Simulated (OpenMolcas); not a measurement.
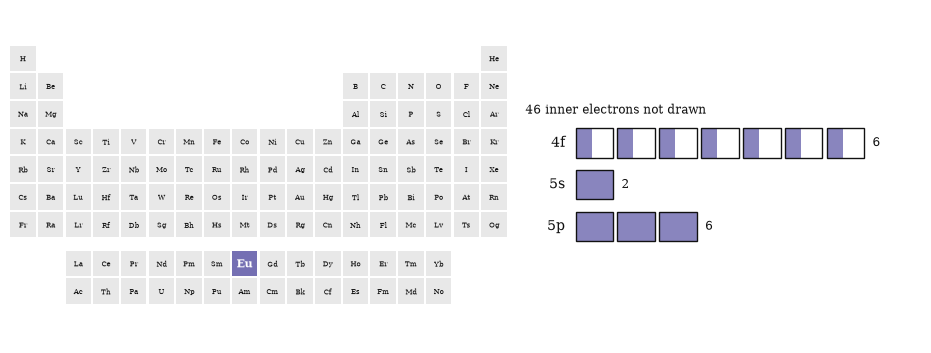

Fig. 1: Left, the place of europium in the periodic table; right, the outer shells of the leading configuration of the lowest level: a box for each of the 2l + 1 orbitals, shaded by the share of the shell that is filled, with the electron count at the right.

# Eu³⁺: multiconfigurational calculation (part 1 of 2)

Eu³⁺, among 8 point charges of −1 e at 2.46 Å, square antiprism (D4d), axial distortion 0.91, whose field is part of the energies. Computed at this level: state-averaged CASSCF, active space 6 electrons in the shell 4f, basis ANO-RCC-VDZP, DKH2 scalar Hamiltonian, spin-orbit coupling by RASSI with atomic mean-field integrals (OpenMolcas).

## Input
```
&GATEWAY
Coord
1

Eu 0.0 0.0 0.0
Basis=ANO-RCC-VDZP
Group=NoSym
NoMove
AngMom=0.0 0.0 0.0
AMFI
XField
8 Angstrom 0
1.794433 0.743279 1.509684 -1.000000
-0.743279 1.794433 1.509684 -1.000000
-1.794433 -0.743279 1.509684 -1.000000
0.743279 -1.794433 1.509684 -1.000000
1.794433 -0.743279 -1.509684 -1.000000
0.743279 1.794433 -1.509684 -1.000000
-1.794433 0.743279 -1.509684 -1.000000
-0.743279 -1.794433 -1.509684 -1.000000
&SEWARD
&RASSCF
FileOrb=start.orb
Symmetry=1
Spin=7
nActEl=6 0 0
Inactive=27
Ras2=7
CIRoot=7 7 1
SDav=7
CIMx=300
Iter=120 100
PrWF=0.3
OrbListing=Nothing
MaxOrb=0
>>> COPY $Project.JobIph JOB001
&RASSCF
FileOrb=start.orb
Symmetry=1
Spin=5
nActEl=6 0 0
Inactive=27
Ras2=7
CIRoot=140 140 1
SDav=140
CIMx=300
Iter=120 100
PrWF=0.3
OrbListing=Nothing
MaxOrb=0
CIOnly
>>> COPY $Project.JobIph JOB002
&RASSCF
FileOrb=start.orb
Symmetry=1
Spin=3
nActEl=6 0 0
Inactive=27
Ras2=7
CIRoot=162 162 1
SDav=588
CIMx=300
Iter=120 100
PrWF=0.3
OrbListing=Nothing
MaxOrb=0
CIOnly
>>> COPY $Project.JobIph JOB003
&RASSI
NrOfJobIphs=3 7 77 3
1 2 3 4 5 6 7
1 2 3 4 5 6 7 8 9 10 11 12 13 14 15 16 17 18 19 20 21 22 23 24 25 26 27
28 29 30 31 32 33 34 35 36 37 38 39 40 41 42 43 44 45 46 47 48 49 50 51
52 53 54 55 56 57 58 59 60 61 62 63 64 65 66 67 68 69 70 71 72 73 74 75
76 77
1 2 3
IphNames
JOB001
JOB002
JOB003
EJob
SpinOrbit
DIPRint=1.0
SOCoupling=1000.0
Subsets=2
Property=9
'ANGMOM' 1 'ANGMOM' 2 'ANGMOM' 3 'MLTPL  1' 1 'MLTPL  1' 2 'MLTPL  1' 3
'AMFI' 1 'AMFI' 2 'AMFI' 3
SOProperty=3
'ANGMOM' 1 'ANGMOM' 2 'ANGMOM' 3
```

The file start.orb holds starting orbitals from an earlier step. A driver script formed the levels outside the program, from RASSI's spin-orbit matrix and the active-space energies, averaged over the components of each term or state.

Command:
```bash
OMP_NUM_THREADS=1 MOLCAS_MEM=2252 MOLCAS_PROJECT=a pymolcas a.inp > a.log  # once for each step of the input, in one work folder
```

## Log (extracts)
```
--- SEWARD ---
Basis set label: EU.ANO-RCC...7S6P4D2F1G.

      Electronic valence basis set:
      ------------------
      Associated Effective Charge  63.000000 au
      Associated Actual Charge     63.000000 au
      Nuclear Model: Point charge

      Shell  nPrim  nBasis  Cartesian Spherical Contaminant
         s      25       7        X
         p      22       6        X
         d      15       4                 X
         f      11       2                 X
         g       4       1                 X
                  Relativistic Douglas-Kroll-Hess integrals:
                    - DKH order of Hamiltonian: 2
                    - DKH order of Properties : 0
                  Atomic mean-field integrals
--- RASSCF ---
Wave function specifications:
      -----------------------------

      Number of closed shell electrons          54
      Number of electrons in active shells       6
      Max number of holes in RAS1 space          0
      Max nr of electrons in RAS3 space          0
      Number of inactive orbitals               27
      Number of active orbitals                  7
      Number of secondary orbitals              34
      Spin quantum number                      3.0
      State symmetry                             1
Orbital specifications:
      -----------------------

      Symmetry species                           1
                                                 a
      Frozen orbitals                            0
      Inactive orbitals                         27
      Active orbitals                            7
      RAS1 orbitals                              0
      RAS2 orbitals                              7
      RAS3 orbitals                              0
      Secondary orbitals                        34
      Deleted orbitals                           0
      Number of basis functions                 68
      Number of CSFs                             7
      Number of root(s) required                 7
      Iter CI   SX   CI       RASSCF       Energy    max ROT     max BLB   max BLB  Level Ln srch  Step   QN
          iter iter root      energy       change     param      element    value   shift minimum  type update
 Nr of preliminary CI iterations:   1
      Total energies have been shifted. Add               -10000.00 au
        1   1    8    0  -838.53056736    0.00E+00  -9.41E-02   27  42 1 -3.03E-01*  0.00   0.00    SX    NO
        2   1    8    0  -838.63807107   -1.08E-01* -6.60E-02   21  50 1 -1.49E-01*  0.46   0.00    SX    NO
        3   1    8    0  -838.67623663   -3.82E-02*  3.67E-02   16  40 1  9.19E-02*  0.18   0.00    SX    NO
        4   1    8    0  -838.68404427   -7.81E-03*  2.55E-02   16  40 1 -5.34E-02*  0.35   0.00    SX    NO
        5   1    8    0  -838.68837517   -4.33E-03*  9.43E-03   16  40 1  3.63E-02*  0.24   0.62    QN   YES
        6   1    6    0  -838.69114654   -2.77E-03* -1.66E-04   16  40 1  1.59E-03*  0.28   1.02    QN   YES
        7   1    5    0  -838.69114845   -1.91E-06* -3.03E-05   22  51 1  7.31E-05   0.28   1.03    QN   YES
        8   1    5    0  -838.69114846   -1.22E-08* -1.19E-05   27  39 1  1.69E-05   0.28   1.08    QN   YES
        9   1    4    0  -838.69114847   -7.79E-10  -2.17E-06   21  50 1 -5.16E-06   0.28   0.97    QN   YES
      Convergence after  9 iterations
       10   1    4    0  -838.69114847   -2.73E-11  -2.17E-06   21  50 1 -6.79E-07   0.28   0.97    QN   YES
      Natural orbitals and occupation numbers for root  1
      sym 1:   1.000000   0.000000   1.000000   1.000000   1.000000   1.000000   1.000000
      Natural orbitals and occupation numbers for root  2
      sym 1:   1.000000  -0.000000   1.000000   1.000000   1.000000   1.000000   1.000000
      Natural orbitals and occupation numbers for root  3
      sym 1:   1.000000   1.000000   1.000000   1.000000   0.000000   1.000000   1.000000
::    RASSCF root number  1 Total energy: -10838.69169845
::    RASSCF root number  2 Total energy: -10838.69169845
::    RASSCF root number  3 Total energy: -10838.69160526
::    RASSCF root number  4 Total energy: -10838.69160526
::    RASSCF root number  5 Total energy: -10838.69147585
::    RASSCF root number  6 Total energy: -10838.68997799
::    RASSCF root number  7 Total energy: -10838.68997799
--- RASSCF ---
Wave function specifications:
      -----------------------------

      Number of closed shell electrons          54
      Number of electrons in active shells       6
      Max number of holes in RAS1 space          0
      Max nr of electrons in RAS3 space          0
      Number of inactive orbitals               27
      Number of active orbitals                  7
      Number of secondary orbitals              34
      Spin quantum number                      2.0
      State symmetry                             1
Orbital specifications:
      -----------------------

      Symmetry species                           1
                                                 a
      Frozen orbitals                            0
      Inactive orbitals                         27
      Active orbitals                            7
      RAS1 orbitals                              0
      RAS2 orbitals                              7
      RAS3 orbitals                              0
      Secondary orbitals                        34
      Deleted orbitals                           0
      Number of basis functions                 68
      Number of CSFs                           140
      Number of root(s) required               140
      Iter CI   SX   CI       RASSCF       Energy    max ROT     max BLB   max BLB  Level Ln srch  Step   QN
          iter iter root      energy       change     param      element    value   shift minimum  type update
 Nr of preliminary CI iterations:   1
        1   1    0    0-10838.46774740    0.00E+00   0.00E+00   28  53 1 -1.74E-02*  0.00   0.00    SX    NO
      Natural orbitals and occupation numbers for root  1
      sym 1:   0.952853   0.817016   0.818940   0.822381   0.818940   0.817016   0.952853
      Natural orbitals and occupation numbers for root  2
      sym 1:   0.925405   0.906865   0.820202   0.782443   0.774813   0.879430   0.910843
      Natural orbitals and occupation numbers for root  3
      sym 1:   0.910843   0.879430   0.774813   0.782443   0.925405   0.906865   0.820202
::    RASSCF root number  1 Total energy: -10838.58078810
::    RASSCF root number  2 Total energy: -10838.58050888
::    RASSCF root number  3 Total energy: -10838.58050888
::    RASSCF root number  4 Total energy: -10838.58035465
::    RASSCF root number  5 Total energy: -10838.58035465
::    RASSCF root number  6 Total energy: -10838.56531079
::    RASSCF root number  7 Total energy: -10838.56531079
::    RASSCF root number  8 Total energy: -10838.56491305
::    RASSCF root number  9 Total energy: -10838.56486164
::    RASSCF root number 10 Total energy: -10838.56486164
::    RASSCF root number 11 Total energy: -10838.56471719
::    RASSCF root number 12 Total energy: -10838.56471719
::    RASSCF root number 13 Total energy: -10838.56450974
::    RASSCF root number 14 Total energy: -10838.56450974
::    RASSCF root number 15 Total energy: -10838.56448144
::    RASSCF root number 16 Total energy: -10838.56448144
::    RASSCF root number 17 Total energy: -10838.56429102
::    RASSCF root number 18 Total energy: -10838.56429077
::    RASSCF root number 19 Total energy: -10838.56415292
::    RASSCF root number 20 Total energy: -10838.56415292
::    RASSCF root number 21 Total energy: -10838.56413653
::    RASSCF root number 22 Total energy: -10838.56413653
::    RASSCF root number 23 Total energy: -10838.55902933
::    RASSCF root number 24 Total energy: -10838.55902933
::    RASSCF root number 25 Total energy: -10838.55892914
::    RASSCF root number 26 Total energy: -10838.55892914
::    RASSCF root number 27 Total energy: -10838.55890686
::    RASSCF root number 28 Total energy: -10838.55890686
::    RASSCF root number 29 Total energy: -10838.55886142
::    RASSCF root number 30 Total energy: -10838.55818492
--- RASSCF ---
Wave function specifications:
      -----------------------------

      Number of closed shell electrons          54
      Number of electrons in active shells       6
      Max number of holes in RAS1 space          0
      Max nr of electrons in RAS3 space          0
      Number of inactive orbitals               27
      Number of active orbitals                  7
      Number of secondary orbitals              34
      Spin quantum number                      1.0
      State symmetry                             1
Orbital specifications:
      -----------------------

      Symmetry species                           1
                                                 a
      Frozen orbitals                            0
      Inactive orbitals                         27
      Active orbitals                            7
      RAS1 orbitals                              0
      RAS2 orbitals                              7
      RAS3 orbitals                              0
      Secondary orbitals                        34
      Deleted orbitals                           0
      Number of basis functions                 68
      Number of CSFs                           588
      Number of root(s) required               162
      Iter CI   SX   CI       RASSCF       Energy    max ROT     max BLB   max BLB  Level Ln srch  Step   QN
          iter iter root      energy       change     param      element    value   shift minimum  type update
 Nr of preliminary CI iterations:   1
        1   1    0    0-10838.46018680    0.00E+00   0.00E+00   28  53 1 -1.90E-02*  0.00   0.00    SX    NO
      Natural orbitals and occupation numbers for root  1
      sym 1:   0.864738   0.848110   0.860087   0.859193   0.854928   0.850436   0.862508
      Natural orbitals and occupation numbers for root  2
      sym 1:   0.864738   0.850436   0.854928   0.848110   0.860087   0.859193   0.862508
      Natural orbitals and occupation numbers for root  3
      sym 1:   0.871762   0.851680   0.854084   0.844949   0.854084   0.851680   0.871762
::    RASSCF root number  1 Total energy: -10838.48705448
::    RASSCF root number  2 Total energy: -10838.48705448
::    RASSCF root number  3 Total energy: -10838.48705179
::    RASSCF root number  4 Total energy: -10838.48205551
::    RASSCF root number  5 Total energy: -10838.48205551
::    RASSCF root number  6 Total energy: -10838.48203297
::    RASSCF root number  7 Total energy: -10838.48203297
::    RASSCF root number  8 Total energy: -10838.48199356
::    RASSCF root number  9 Total energy: -10838.48199356
::    RASSCF root number 10 Total energy: -10838.48187925
::    RASSCF root number 11 Total energy: -10838.48187925
::    RASSCF root number 12 Total energy: -10838.48173954
::    RASSCF root number 13 Total energy: -10838.48173954
::    RASSCF root number 14 Total energy: -10838.48159431
::    RASSCF root number 15 Total energy: -10838.48159431
::    RASSCF root number 16 Total energy: -10838.48145870
::    RASSCF root number 17 Total energy: -10838.48145870
::    RASSCF root number 18 Total energy: -10838.48134387
::    RASSCF root number 19 Total energy: -10838.48134382
::    RASSCF root number 20 Total energy: -10838.48125663
::    RASSCF root number 21 Total energy: -10838.48125663
::    RASSCF root number 22 Total energy: -10838.48119879
::    RASSCF root number 23 Total energy: -10838.48119879
::    RASSCF root number 24 Total energy: -10838.48116733
::    RASSCF root number 25 Total energy: -10838.48116733
::    RASSCF root number 26 Total energy: -10838.48115759
::    RASSCF root number 27 Total energy: -10838.47759630
::    RASSCF root number 28 Total energy: -10838.47759630
::    RASSCF root number 29 Total energy: -10838.47737094
::    RASSCF root number 30 Total energy: -10838.47734845
```

(Continued in part 2.) Outcome of the run: converged.

Cost: the OpenMolcas run behind this took 66 s on one thread of Arm Neoverse V1. The host was shared with other jobs, which can slow a run.
